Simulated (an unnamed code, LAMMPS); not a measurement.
## Ionic liquid ethylpyridinium Br- with water at 450 K (195 atoms): a reference run and its variants

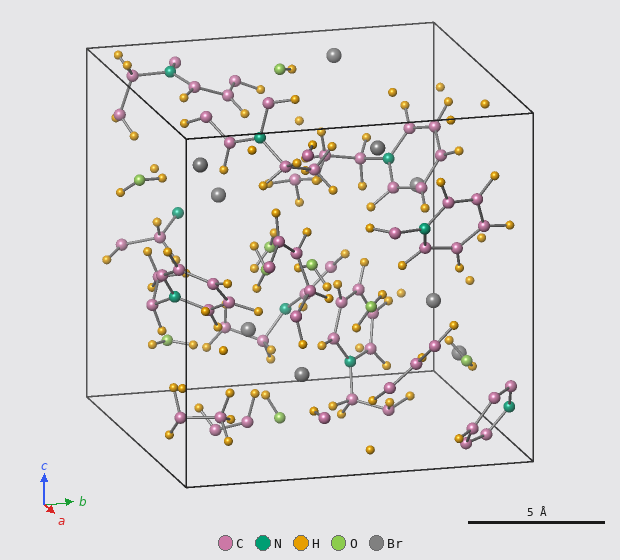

The cell (carbon pink, nitrogen teal, hydrogen orange, oxygen green, bromine grey). Bonds to atoms that aren't drawn are left out. Some periodic images of atoms are drawn too.

Density of this cell: 1.28 g/cm³. The cell holds 195 atoms: 63 C, 9 N, 106 H, 8 O and 9 Br. Its edges and angles: a = 13.371 Å, b = 13.371 Å, c = 13.371 Å, α = 90.0°, β = 90.0°, γ = 90.0°. 9 ethylpyridinium, 9 Br-, 8 H2O placed at random, at 1.28 g/cm³; overlaps pushed apart, then 10 ps at 700 K with Joung-Cheatham ions (J. Phys. Chem. B 112, 9020 (2008)); MMFF94 bonds, angles, torsions, charges and radii (Halgren, J. Comput. Chem. 17, 490 (1996)) in harmonic and 12-6 forms; SPC/E water (Berendsen, Grigera and Straatsma, J. Phys. Chem. 91, 6269 (1987)); charges of ions scaled by 0.8. Snapshot after 30 ps at 450 K and fixed volume.

Geometry: as built.

Reference run: Kohn-Sham DFT, PBE+D3(BJ), PAW (set soft_2), plane waves (unnamed code), cutoff 420 eV, Γ point, gaussian smearing of 0.05 eV.

```
r.m.s. force component                           : 0.9737 eV/Å
pressure                                         : 0.2655 GPa
gap (highest filled to lowest empty level) : 0.8063 eV
SCF cycles                                       : 10
time                                             : 19 s on 8 threads of AMD EPYC 7R13 (Zen 3), shared host
```

**Question.** The same geometry is run again with each of these changes. How far do the results move, and how long does each run take?
- dispersion off
- cutoff 600 eV
- k-mesh 2×2×2
- support functions high
- cutoff 300 eV
- support functions medium
- accuracy high
- functional PBEsol+D3(BJ)

Differences are against the plane-wave reference (Kohn-Sham DFT, PBE+D3(BJ), PAW (set soft_2), plane waves), whose r.m.s. force component is 0.974 eV/Å. Energies are set beside the reference only for runs with its functional, potentials and electron count. The program adds a Pulay correction for the finite basis to its stress, so pressure follows the cutoff otherwise than in a code without one. Times are for 8 threads of AMD EPYC 7R13 (Zen 3), shared host. The reference's time includes grids, which some other runs skip.

```
                     run  Δ force, r.m.s. (meV/Å)  share of r.m.s. force (%)  Δ energy (meV/atom)  Δ pressure (GPa)  Δ gap (eV)  cycles     time  host memory (GiB)
               reference                        -                          -                    -                 -           -      10     19 s                3.3
          dispersion off                     8.32                      0.854                    -             0.723           0      10     18 s                3.3
           cutoff 600 eV                     5.33                      0.547                -2.98           -0.0218     -4.0e-4      10     29 s                5.2
            k-mesh 2×2×2                     0.85                     0.0873               0.0267           -5.0e-4      0.0016      10  2.8 min                 12
  support functions high                     6.52                      0.670                -3.67           -0.0296     -4.0e-4      18    5 min                 13
           cutoff 300 eV                     62.3                       6.39                 91.7             0.679      0.0155      10     12 s                2.2
support functions medium                     6.73                      0.691                -3.65           -0.0271     -3.0e-4      14  2.1 min                6.4
           accuracy high                    0.014                     0.0015                    0                 0           0      13     21 s                3.6
functional PBEsol+D3(BJ)                      125                       12.9                    -            -0.385      0.0423      11     19 s                3.3
```

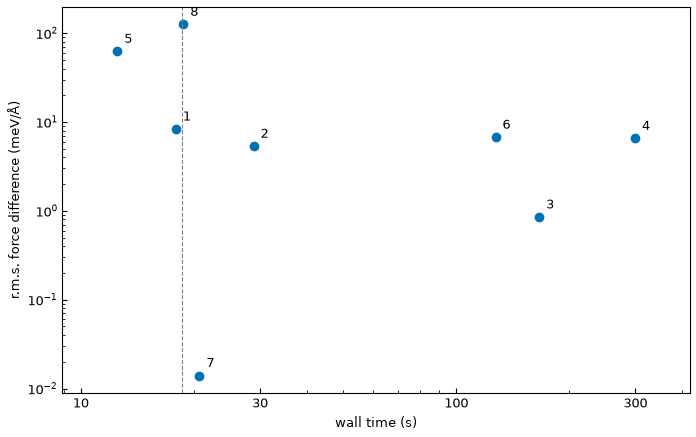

Force difference from the reference against wall time; the dashed line marks the reference's time. Points: 1 dispersion off; 2 cutoff 600 eV; 3 k-mesh 2×2×2; 4 support functions high; 5 cutoff 300 eV; 6 support functions medium; 7 accuracy high; 8 functional PBEsol+D3(BJ).

Among the changes of functional, dispersion, potentials or spin set against this reference, functional PBEsol+D3(BJ) moves the forces most, by 125 meV/Å r.m.s. (13 %). Among numerical settings the force difference runs from 0.014 meV/Å (accuracy high) to 62 meV/Å (cutoff 300 eV). At 195 atoms the fastest of the runs at a preset level, support functions medium, takes roughly 6.8 times the time of plane waves (whose run also made extra analyses, so the like-for-like ratio is larger), in 14 SCF cycles against 10. In energy the support functions at preset levels lie below plane waves at 420 eV. Their grid holds more waves than that cutoff, so part of the difference is likely the reference's own basis error. 

[Logs are printed without paths, hosts, clocks, repeated set-up lines and the standing remarks that a program may print on its own settings, such as how far it seeks lower states.]

[Hosts, paths, dates, database ids (printed as entryN), source tags and the programs' standing remarks are cut or masked in the printed files.]

[The MMFF94 radii named for the starting cell were scaled by 0.96; in molecules described by MMFF94, hydrogen bound to N, O or S took a small fixed 12-6 site in their place.]
